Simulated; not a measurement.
# CHNO: one molecule under many settings, part 2 of 2

Gaussian basis; the settings change from run to run.

**7. wB97X/x2c-TZVPPall**

Set apart from the defaults: atoms shaken by 0.03 Å, the search for lower states set to full.

Contents of in.yaml:

```yaml
crystal:
  periodic: [false, false, false]
  atoms:
    - {symbol: N, position_ang: [-1.336495, -0.181054, 0.849060]}
    - {symbol: C, position_ang: [-0.400876, 0.120310, 0.211824]}
    - {symbol: O, position_ang: [0.561745, 0.347654, -0.570773]}
    - {symbol: H, position_ang: [1.217201, -0.315283, -0.573290]}
basis:
  gaussian: {orbitals: x2c-TZVPPall}
hamiltonian: {xc: {name: wB97X}}
scf: {lower_state_search: full}
output: {forces: true}
```

Run with:

```console
> dft run in.yaml --threads 2 --pin off --events-out ev --progress --plain --max-ram 32768MiB --backend cpu
```

The program printed:

```text
Functional definition: wB97X
  name "wB97X"
  cite "Chai & Head-Gordon, J. Chem. Phys. 128, 084106 (2008) doi:10.1063/1.2834918"
  cite "Becke, J. Chem. Phys. 107, 8554 (1997) doi:10.1063/1.475007"
  parameter omega = 0.3/bohr
  parameter cx = 0.157706
  parameter cx1 = 0.726479
  parameter cx2 = 1.04760
  parameter cx3 = -5.70635
  parameter cx4 = 13.2794
  parameter css1 = -4.33879
  parameter css2 = 18.2308
  parameter css3 = -31.7430
  parameter css4 = 17.2901
  parameter cos1 = 2.37031
  parameter cos2 = -11.3995
  parameter cos3 = 6.58405
  parameter cos4 = -3.78132
  # The coefficients of nought are those of the uniform gas.
  exchange = spin_sum(e_x_unif_sr(omega)*poly(b97_u_x, 1 - cx, cx1, cx2, cx3, cx4)) + cx*exact_x_sr(omega)
      + exact_x_lr(omega)
  correlation = spin_sum(e_c_pw_same_spin*poly(b97_u_same, 1, css1, css2, css3, css4))
      + integral(e_c_pw_opposite_spin*poly(b97_u_opposite, 1, cos1, cos2, cos3, cos4))
545 factors; their error is unknown
117 factors; integrals over basis functions are off by at most 1.5e-5 eV
mean field evaluation 1: about -4587.5274 eV, gradient 5.0e1 eV
mean field evaluation 2: about -4585.2171 eV, gradient 6.1e1 eV
mean field evaluation 4: about -4592.1440 eV, gradient 3.0e0 eV
mean field evaluation 8: about -4592.1619 eV, gradient 3.5e-2 eV
mean field evaluation 16: about -4592.1713 eV, gradient 3.4e-5 eV
mean field -4592.17125111 eV, -168.7591807929 hartree, gradient 1.2e-5 eV, S^2 0.000000; 0 other end points of the search recorded, 0 dependent functions left out
the calculation of the forces begins
reference -4592.17123138 eV, -168.7591800679 hartree; 11, 11 occupied and 96, 96 virtual orbitals, 545 factors
Total energy: -4592.17123138 eV, -168.7591800679 hartree
Relativity: scalar
Atom 0 at    -1.336495    -0.181054     0.849060 Å, force     1.953780     0.950111    -1.102654 eV/Å
Atom 1 at    -0.400876     0.120310     0.211824 Å, force    -3.296270    -1.684603     2.058650 eV/Å
Atom 2 at     0.561745     0.347654    -0.570773 Å, force     0.246373     1.998259    -1.078399 eV/Å
Atom 3 at     1.217201    -0.315283    -0.573290 Å, force     1.096117    -1.263767     0.122403 eV/Å
Dipole moment:     0.768352    -0.114964    -0.367258 e Å
```

It took 3.5 s on 2 threads of AMD EPYC 7R13, shared host.

Largest force 4.236 eV/Å, dipole 4.13 D.

**8. wB97M-V/def2-SVP**

Options: charge -1, multiplicity 2, density fitting with cc-pVTZ-jkfit.

Contents of in.yaml:

```yaml
crystal:
  periodic: [false, false, false]
  atoms:
    - {symbol: N, position_ang: [-1.328153, -0.179499, 0.880489]}
    - {symbol: C, position_ang: [-0.418574, 0.056646, 0.212936]}
    - {symbol: O, position_ang: [0.569586, 0.382596, -0.549776]}
    - {symbol: H, position_ang: [1.232742, -0.320142, -0.563949]}
basis:
  gaussian: {orbitals: def2-SVP, fitting: {mean_field: cc-pVTZ-jkfit}}
total_charge: -1
magnetization: {spin_polarized: true, initial_magnetization: 1}
hamiltonian: {xc: {name: wB97M-V}}
```

Launched as before.

The program printed:

```text
Functional definition: wB97M-V
  name "wB97M-V"
  cite "Mardirossian & Head-Gordon, J. Chem. Phys. 144, 214110 (2016) doi:10.1063/1.4952647"
  cite "Becke, J. Chem. Phys. 107, 8554 (1997) doi:10.1063/1.475007"
  cite "Vydrov & Van Voorhis, J. Chem. Phys. 133, 244103 (2010) doi:10.1063/1.3521275"
  # Of w^i u^j: cxij and so on, Table III.
  parameter omega = 0.3/bohr
  parameter cx = 0.15
  parameter cx01 = 1.007
  parameter cx10 = 0.259
  parameter css00 = 0.443
  parameter css04 = -1.437
  parameter css10 = -4.535
  parameter css20 = -3.390
  parameter css43 = 4.278
  parameter cos00 = 1.000
  parameter cos10 = 1.358
  parameter cos20 = 2.924
  parameter cos21 = -8.812
  parameter cos60 = -1.390
  parameter cos61 = 9.142
  parameter b = 6.0
  parameter c = 0.01
  gx(w, u) = 1 - cx + cx01*u + cx10*w
  gss(w, u) = css00 + css04*u^4 + css10*w + css20*w^2 + css43*w^4*u^3
  gos(w, u) = cos00 + cos10*w + (cos20 + cos21*u)*w^2 + (cos60 + cos61*u)*w^6
  exchange = spin_sum(e_x_unif_sr(omega)*gx(b97_w, b97_u_x)) + cx*exact_x_sr(omega) + exact_x_lr(omega)
  correlation = spin_sum(e_c_pw_mod_same_spin*gss(b97_w, b97_u_same))
      + integral(e_c_pw_mod_opposite_spin*gos(b97_w_opposite, b97_u_opposite)) + vv10(b, c)
267 factors; integrals over basis functions are off by at most 2.0e-1 eV
267 factors; integrals over basis functions are off by at most 3.6e-7 eV
mean field evaluation 1: about -4578.3060 eV, gradient 2.7e1 eV
mean field evaluation 2: about -4575.2779 eV, gradient 4.0e1 eV
mean field evaluation 4: about -4581.5754 eV, gradient 1.3e0 eV
mean field evaluation 8: about -4581.5861 eV, gradient 6.8e-2 eV
mean field evaluation 16: about -4581.5865 eV, gradient 1.9e-4 eV
mean field -4581.58651304 eV, -168.3701988432 hartree, gradient 4.2e-5 eV, S^2 0.750904; 0 other end points of the search recorded, 0 dependent functions left out
reference -4581.58653593 eV, -168.3701996846 hartree; 12, 11 occupied and 35, 36 virtual orbitals, 267 factors
Total energy: -4581.58653593 eV, -168.3701996846 hartree
```

Wall time 3.1 s (2 threads of AMD EPYC 7R13, shared host).

⟨S²⟩ 0.751.

**9. r2SCAN50/def2-TZVP**

Options: atoms shaken by 0.03 Å, high accuracy.

Contents of in.yaml:

```yaml
crystal:
  periodic: [false, false, false]
  atoms:
    - {symbol: N, position_ang: [-1.376960, -0.131614, 0.884169]}
    - {symbol: C, position_ang: [-0.417210, 0.049662, 0.164153]}
    - {symbol: O, position_ang: [0.566310, 0.363022, -0.536650]}
    - {symbol: H, position_ang: [1.243222, -0.338168, -0.531278]}
basis:
  gaussian: {orbitals: def2-TZVP}
hamiltonian: {xc: {name: r2SCAN50}}
accuracy: high
output: {forces: true}
```

Same command.

The program printed:

```text
Functional definition: r2SCAN50
  name "r2SCAN50"
  cite "Bursch, Neugebauer, Ehlert & Grimme, J. Chem. Phys. 156, 134105 (2022) doi:10.1063/5.0086040"
  cite "Furness, Kaplan, Ning, Perdew & Sun, J. Phys. Chem. Lett. 11, 8208 (2020) doi:10.1021/acs.jpclett.0c02405"
  cite "Furness, Kaplan, Ning, Perdew & Sun, J. Phys. Chem. Lett. 11, 9248 (2020) doi:10.1021/acs.jpclett.0c03077"
  parent r2scan
  parameter a = 0.5
  parameter k0 = 0.174
  parameter k1 = 0.065
  parameter a1 = 4.9479
  exchange = (1 - a)*r2scan_x(k0 = k0, k1 = k1, a1 = a1) + a*exact_x
  correlation = r2scan_c
1579 factors; integrals over basis functions are off by at most 3.3e-9 eV
mean field evaluation 1: about -4582.6367 eV, gradient 4.5e1 eV
mean field evaluation 2: about -4578.5165 eV, gradient 6.2e1 eV
mean field evaluation 4: about -4586.5300 eV, gradient 2.6e0 eV
mean field evaluation 8: about -4586.5458 eV, gradient 1.9e-1 eV
mean field evaluation 16: about -4586.5459 eV, gradient 1.5e-5 eV
mean field -4586.54590185 eV, -168.5524530204 hartree, gradient 5.2e-8 eV, S^2 0.000000; 0 other end points of the search recorded, 0 dependent functions left out
the calculation of the forces begins
reference -4586.54590217 eV, -168.5524530323 hartree; 11, 11 occupied and 88, 88 virtual orbitals, 1579 factors
Total energy: -4586.54590217 eV, -168.5524530323 hartree
Atom 0 at    -1.376960    -0.131614     0.884169 Å, force     6.069588     0.988214    -4.711905 eV/Å
Atom 1 at    -0.417210     0.049662     0.164153 Å, force    -7.379817    -1.193408     5.758797 eV/Å
Atom 2 at     0.566310     0.363022    -0.536650 Å, force     1.901518    -0.491402    -0.982188 eV/Å
Atom 3 at     1.243222    -0.338168    -0.531278 Å, force    -0.591289     0.696596    -0.064704 eV/Å
Dipole moment:     0.821529    -0.159188    -0.399497 e Å
```

Run time: 8.1 s. Hardware: 2 threads of AMD EPYC 7R13, shared host.

Largest force 9.437 eV/Å, dipole 4.45 D.

**10. PBE0/aug-cc-pVDZ**

Set apart from the defaults: multiplicity 3, atoms shaken by 0.03 Å, density fitting with def2-universal-jkfit.

Contents of in.yaml:

```yaml
crystal:
  periodic: [false, false, false]
  atoms:
    - {symbol: N, position_ang: [-1.413901, -0.163995, 0.849502]}
    - {symbol: C, position_ang: [-0.404359, 0.074000, 0.214510]}
    - {symbol: O, position_ang: [0.607820, 0.390663, -0.559142]}
    - {symbol: H, position_ang: [1.255583, -0.275145, -0.547053]}
basis:
  gaussian: {orbitals: aug-cc-pVDZ, fitting: {mean_field: def2-universal-jkfit}}
magnetization: {spin_polarized: true, initial_magnetization: 2}
hamiltonian: {xc: {name: PBE0}}
output: {forces: true}
```

The command is unchanged.

The program printed:

```text
Functional definition: PBE0
  name "PBE0"
  cite "Adamo & Barone, J. Chem. Phys. 110, 6158 (1999) doi:10.1063/1.478522"
  cite "Perdew, Burke & Ernzerhof, Phys. Rev. Lett. 77, 3865 (1996) doi:10.1103/PhysRevLett.77.3865"
  parent pbe
  parameter a = 0.25
  parameter kappa = 0.804
  parameter beta = 0.06672455060314922
  exchange = (1 - a)*pbe_x(kappa = kappa, mu = beta*pi^2/3) + a*exact_x
  correlation = pbe_c(beta = beta)
247 factors; integrals over basis functions are off by at most 2.0e-1 eV
mean field evaluation 1: about -4574.7921 eV, gradient 2.7e1 eV
mean field evaluation 2: about -4567.6056 eV, gradient 4.3e1 eV
mean field evaluation 4: about -4578.1497 eV, gradient 5.0e0 eV
mean field evaluation 8: about -4578.3932 eV, gradient 6.1e-1 eV
mean field evaluation 16: about -4578.4797 eV, gradient 9.5e-2 eV
mean field evaluation 32: about -4578.4488 eV, gradient 1.8e-1 eV
mean field -4578.48980136 eV, -168.2563967881 hartree, gradient 5.1e-6 eV, S^2 2.005962; 4 other end points of the search recorded, 0 dependent functions left out
the calculation of the forces begins
reference -4578.48984393 eV, -168.2563983525 hartree; 12, 10 occupied and 66, 68 virtual orbitals, 247 factors
Total energy: -4578.48984393 eV, -168.2563983525 hartree
Atom 0 at    -1.413901    -0.163995     0.849502 Å, force    -8.098403    -0.303506     2.615604 eV/Å
Atom 1 at    -0.404359     0.074000     0.214510 Å, force     9.881575    -0.963768    -1.356651 eV/Å
Atom 2 at     0.607820     0.390663    -0.559142 Å, force    -2.996695     2.864104    -1.516225 eV/Å
Atom 3 at     1.255583    -0.275145    -0.547053 Å, force     1.213522    -1.596830     0.257272 eV/Å
Dipole moment:     0.574814    -0.092993    -0.331347 e Å
```

Wall time 4.5 s (2 threads of AMD EPYC 7R13, shared host).

Largest force 10.021 eV/Å, dipole 3.22 D, ⟨S²⟩ 2.006.

**11. The runs in one table**

| level | charge | multiplicity | geometry | functions | energy (eV) | time |
| --- | --- | --- | --- | --- | --- | --- |
| wB97/6-31G | 0 | 1 | relaxed, point charge | 29 | -4585.644 | 1.9 s |
| B97M-V/def2-TZVP | -1 | 2 | relaxed | 99 | -4588.468 | 8 s |
| revPBE/pcseg-2 | -1 | 2 | relaxed | 104 | -4588.982 | 9.5 s |
| r2SCAN0/cc-pVTZ-DK | 1 | 2 | shaken | 104 | -4577.611 | 11 s |
| CCSD(T)/def2-TZVPD | 0 | 1 | relaxed | 123 | -4582.388 | 11 s |
| wB97X/x2c-TZVPPall | 0 | 1 | shaken | 107 | -4592.171 | 3.5 s |
| wB97M-V/def2-SVP | -1 | 2 | relaxed | 47 | -4581.587 | 3.1 s |
| r2SCAN50/def2-TZVP | 0 | 1 | shaken | 99 | -4586.546 | 8.1 s |
| PBE0/aug-cc-pVDZ | 0 | 3 | shaken | 78 | -4578.490 | 4.5 s |

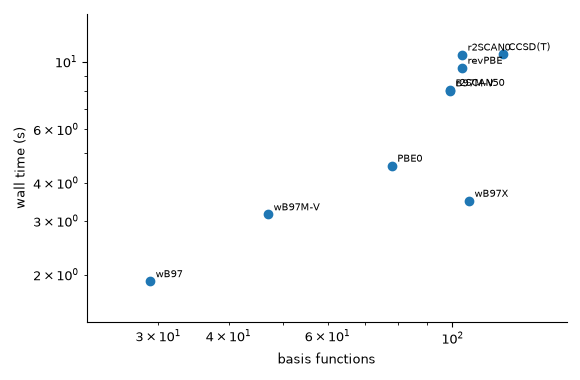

Wall time against the number of basis functions (shared host).

**12. What came out**

The summary covers parts 1 to 2.

| quantity | value |
| --- | --- |
| runs | 9 |
| quickest | wB97/6-31G, 1.9 s |
| slowest | CCSD(T)/def2-TZVPD, 11 s |

What this shows: The runs differ in state or geometry as well as level, so their energies can't be set against each other. CCSD(T)/def2-TZVPD took 6 times as long as wB97/6-31G. The jobs differ in tasks and options as well as level.
